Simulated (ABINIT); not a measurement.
# BN (R3m): G0W0 with ABINIT, start to end, part 3 of 3

Wanted: ground state, empty states, screening and self-energy for BN (R3m).

ABINIT 10.8.3; LDA and many-body steps on it, plane waves. Known limits of the many-body steps: not at the basis limit.

So far. Step 4 (Empty states on the mesh, 6×6×6 mesh, 20 bands): On this mesh the gap is 4.132 eV. The earlier step found 4.093 eV, so this mesh misses an edge. Step 5 (Screening, 6×6×6 mesh, 16 bands, screening to 106.1 eV): Local fields lower ε∞ by 8 %.

**6. Self-energy, 6×6×6 mesh, 16 bands, screening to 106.1 eV**

The self-energy is evaluated for the states that the input lists, and the levels follow from it, in one-shot runs by the linearised quasiparticle equation.

This step: G0W0 on LDA, plane waves, norm-conserving pseudopotentials.

Contents of run.abi:

```
acell 3*1.0 Angstrom
rprim 
  1.251121783212 0.722335498301 3.372934403305
  -1.251121783212 0.722335498301 3.372934403305
  -0.000000000000 -1.444670996678 3.372934403289
ntypat 2
znucl 5 7
natom 2
typat 1 2
xred 
  0.999671200000 0.999671200000 0.999671200000
  0.332761800000 0.332761800000 0.332761800000
pp_dirpath "pseudos"
pseudos "B.upf, N.upf"
ecut 36
ngkpt 6 6 6
nshiftk 1
shiftk 0 0 0
kptopt 1
chksymbreak 0
istwfk *1
occopt 1
irdwfk 1
optdriver 4
nband 16
gwcalctyp 0
ecutsigx 36
symsigma 1
nkptgw 3
kptgw 
  -0.3333333333 0.3333333333 0.0000000000
  0.5000000000 0.5000000000 0.0000000000
  0.0000000000 0.0000000000 0.0000000000
bdgw 
  3 6
  3 6
  3 7
ecuteps 3.9
irdscr 1
ppmodel 1
indata_prefix "in"
outdata_prefix "out"
tmpdata_prefix "tmp"
```

Started as:

```
$ OMP_NUM_THREADS=1 mpirun -n 4 abinit run.abi > log
```

Numbers of over 12 decimals in the logs are rounded to 6 here.

The log of the run:

```text
.Version 10.8.3 of ABINIT. v10.8.2 released Aug 2026.

 Symmetries : space group R3 m (#160); Bravais hR (rhombohedral)
[... echo of the input left out ...]
== DATASET  1 ==================================================================
-   mpi_nproc: 4, omp_nthreads: 1 (-1 if OMP is not activated)

--- !DatasetInfo
iteration_state: {dtset: 1, }
dimensions: {natom: 2, nkpt: 32, mband: 16, nsppol: 1, nspinor: 1, nspden: 1, mpw: 1289, }
cutoff_energies: {ecut:  36.0, pawecutdg:  -1.0, }
electrons: {nelect:   8.00000000E+00, charge:   0.00000000E+00, occopt:   1.00000000E+00, tsmear:   1.00000000E-02, }

 SIGMA: Calculation of the GW corrections

 Based on a program developped by R.W. Godby, V. Olevano, G. Onida, and L. Reining.
 Incorporated in ABINIT by V. Olevano, G.-M. Rignanese, and M. Torrent.
.Using double precision arithmetic ; gwpc =  8

[... cell and pseudopotentials left out ...]
--------------------------------------------------------------------------------

 ==== K-mesh for the wavefunctions ====
 Number of points in the irreducible wedge :    32
[... list of points left out ...]
 Together with  6 symmetry operations and time-reversal symmetry
 yields   216 points in the full Brillouin Zone.

 ==== Q-mesh for screening function ====
 Number of points in the irreducible wedge :    32
[... list of points left out ...]
 Together with  6 symmetry operations and time-reversal symmetry
 yields   216 points in the full Brillouin Zone.

 vcoul_init : cutoff-mode = AUXILIARY_FUNCTION
 q-points for optical limit:   1
     1)      0.000010    0.000020    0.000030
 setmesh: FFT mesh size selected  =    40x   40x   40
          total number of points  =        64000

 Number of electrons calculated from density =    8.0000; Expected =    8.0000
 average of density, n =  0.064818
 r_s =    1.5443
 omega_plasma =   24.5586 [eV]

 === KS Band Gaps ===
  >>>> For spin  1
   Minimum direct gap =   4.5877 [eV], located at k-point      :  -0.3333  0.3333  0.0000
   Fundamental gap    =   4.1319 [eV], Top of valence bands at :  -0.3333  0.3333  0.0000
                                       Bottom of conduction at :   0.5000  0.5000  0.0000
 SIGMA fundamental parameters:
 PLASMON POLE MODEL  1
 number of plane-waves for SigmaX                 1259
 number of plane-waves for SigmaC and W             41
 number of plane-waves for wavefunctions          1259
 number of bands                                    16
 number of independent spin polarizations            1
 number of spinorial components                      1
 number of k-points in IBZ                          32
 number of q-points in IBZ                          32
 number of symmetry operations                       6
 number of k-points in BZ                          216
 number of q-points in BZ                          216
 number of frequencies for dSigma/dE                 9
 frequency step for dSigma/dE [eV]                0.25
 number of omega for Sigma on real axis              0
 max omega for Sigma on real axis  [eV]           0.00
 zcut for avoiding poles [eV]                     0.10

 EPSILON^-1 parameters (SCR file):
 dimension of the eps^-1 matrix on file             41
 dimension of the eps^-1 matrix used                41
 number of plane-waves for wavefunctions          1259
 number of bands                                    16
 number of q-points in IBZ                          32
 number of frequencies                               2
 number of real frequencies                          1
 number of imag frequencies                          1

 matrix elements of self-energy operator (all in [eV])

 Perturbative Calculation

--- !SelfEnergy_ee
iteration_state: {dtset: 1, }
kpoint     : [  -0.333,    0.333,    0.000, ]
spin       : 1
KS_gap     :    4.588
QP_gap     :    6.340
Delta_QP_KS:    1.753
data: !SigmaeeData |
     Band     E0 <VxcDFT>   SigX SigC(E0)      Z dSigC/dE  Sig(E)    E-E0       E
        3  -4.648 -15.963 -22.788   5.174   0.777  -0.287 -17.245  -1.282  -5.930
        4   2.395 -16.410 -19.886   3.152   0.808  -0.238 -16.672  -0.262   2.133
        5   6.983 -11.164  -5.695  -3.676   0.831  -0.203  -9.674   1.490   8.473
        6  14.468  -9.591  -3.736  -4.027   0.839  -0.192  -8.058   1.533  16.002

--- !SelfEnergy_ee
iteration_state: {dtset: 1, }
kpoint     : [   0.500,    0.500,    0.000, ]
spin       : 1
KS_gap     :    5.326
QP_gap     :    7.211
Delta_QP_KS:    1.886
data: !SigmaeeData |
     Band     E0 <VxcDFT>   SigX SigC(E0)      Z dSigC/dE  Sig(E)    E-E0       E
        3  -1.762 -17.243 -22.808   4.629   0.798  -0.254 -17.989  -0.747  -2.509
        4   1.201 -15.176 -19.036   3.257   0.807  -0.240 -15.663  -0.487   0.714
        5   6.527 -10.921  -5.901  -3.351   0.838  -0.193  -9.522   1.399   7.926
        6  12.376 -13.126  -6.810  -4.092   0.830  -0.204 -11.279   1.847  14.223

--- !SelfEnergy_ee
iteration_state: {dtset: 1, }
kpoint     : [   0.000,    0.000,    0.000, ]
spin       : 1
KS_gap     :    6.183
QP_gap     :    7.612
Delta_QP_KS:    1.429
data: !SigmaeeData |
     Band     E0 <VxcDFT>   SigX SigC(E0)      Z dSigC/dE  Sig(E)    E-E0       E
        3   1.096 -18.219 -22.907   4.111   0.811  -0.232 -18.687  -0.468   0.628
        4   1.096 -18.219 -22.907   4.111   0.811  -0.232 -18.687  -0.468   0.628
        5   7.279  -8.999  -4.376  -3.496   0.853  -0.172  -8.038   0.962   8.240
        6  14.067 -14.384  -7.395  -3.891   0.835  -0.198 -11.798   2.586  16.653
        7  14.067 -14.384  -7.395  -3.891   0.835  -0.198 -11.798   2.586  16.653

== END DATASET(S) ==============================================================
================================================================================

 -outvars: echo values of variables after computation  --------
           etotal      0.0000000000E+00
            nband          16
             nkpt          32
          spgroup         160
 [... the other variables as echoed above ...]

 Calculation completed.
```

It took 3.6 s on 4 MPI ranks of Arm Neoverse V2, shared host; peak memory 0.41 GiB.

This step gave:

* G0W0 gap on the points computed: 5.793 eV
* starting gap on the mesh: 4.132 eV
* k of the valence top: -0.3333, 0.3333, 0
* k of the conduction bottom: 0.5, 0.5, 0
* Z at the valence top: 0.808
* Z at the conduction bottom: 0.838
* least direct G0W0 gap on the computed points: 6.340 eV

The gap on the mesh goes from 4.13 eV to 5.79 eV, a correction of +1.66 eV. The start differs from the 4.09 eV found before because the two sample other k points.

Limits: finite bands, cutoff and mesh. v1 is the top filled band, c1 the lowest empty one. Levels before and after the correction, in eV, zero at the valence-band top of each column:

|  | conduction bottom | valence top |
| --- | --- | --- |
| Kohn-Sham | 4.13 | 0.00 |
| G0W0 | 5.79 | 0.00 |

```csv
,level,energy (eV)
Kohn-Sham,(-0.333 0.333 0) v2,-7.043
Kohn-Sham,(-0.333 0.333 0) v1,0.000
Kohn-Sham,(-0.333 0.333 0) c1,4.588
Kohn-Sham,(-0.333 0.333 0) c2,12.073
Kohn-Sham,(0.5 0.5 0) v2,-4.157
Kohn-Sham,(0.5 0.5 0) v1,-1.194
Kohn-Sham,(0.5 0.5 0) c1,4.132
Kohn-Sham,(0.5 0.5 0) c2,9.981
G0W0,(-0.333 0.333 0) v2,-8.063
G0W0,(-0.333 0.333 0) v1,0.000
G0W0,(-0.333 0.333 0) c1,6.340
G0W0,(-0.333 0.333 0) c2,13.869
G0W0,(0.5 0.5 0) v2,-4.642
G0W0,(0.5 0.5 0) v1,-1.419
G0W0,(0.5 0.5 0) c1,5.793
G0W0,(0.5 0.5 0) c2,12.090
```

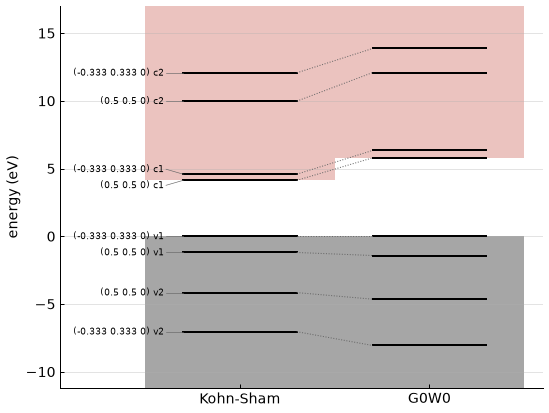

Levels before and after the correction. Shaded: valence and conduction bands.

**7. Where the time went**

Times are wall times on 4 MPI ranks of Arm Neoverse V2, shared host, good to a factor of about two.

```
                          step   time  share  memory (GiB)
                  ground state   16 s   41 %           0.3
bands along the symmetry lines  5.2 s   14 %          0.26
      empty states on the mesh  4.9 s   13 %          0.26
                     screening  8.7 s   23 %          0.52
                   self-energy  3.6 s   10 %          0.41
```

**8. Summary of results**

```
LDA gap                              : 4.08 eV, indirect
G0W0 gap on the mesh                 : 5.79 eV
G0W0 gap over the zone (rigid shift) : 5.74 eV
GW settings                          : 6×6×6 mesh, 16 bands, screening to 106.1 eV, Godby-Needs plasmon pole
known limits                         : not at the basis limit
```

G0W0 moves the gap on the mesh from 4.13 eV to 5.79 eV (+1.66 eV), with Z of 0.81 and 0.84 at the edges. The mesh misses the band edges by 0.06 eV in all; a rigid shift gives 5.74 eV for the zone. Local fields lower the RPA ε∞ on this mesh from 4.20 to 3.88. Only 3 of the mesh's irreducible points were corrected, so a valley elsewhere could overtake. The dearest step here is «ground state». Bands and cutoff are finite, so the gap is not at the basis limit. The miss can reach some tenths of an eV and take either sign; the mesh is an error of its own. In the G0W0 run levels were corrected at 3 k points alone, so a gap called «on the mesh» is the least over those, and an edge elsewhere would be missed. A denser mesh or path gives a starting gap of 4.08 eV: the GW mesh misses a band edge, so its gaps are not the fundamental one.

[Paths, hosts, dates, memory and timing lines, banners, echoed tables and standing remarks are left out of the program output.]

[Logs are printed without paths, hosts, clocks, repeated set-up lines and the standing remarks that a program may print on its own settings, such as how far it seeks lower states.]

[Runs of the session that timed out or met a known fault of the program may be left out.]

[Hosts, paths, dates, database ids (printed as entryN), source tags and the programs' standing remarks are cut or masked in the printed files.]

[G0W0 gaps are taken among the corrected bands and points alone; a level outside them can change the order at an edge.]

[Where the unnamed code stands beside ABINIT at settings called matched, ABINIT's density can come from a denser mesh and the files from another edition; pairs whose starting gaps differed by over 0.03 eV were left out, so agreement reads better than it is.]
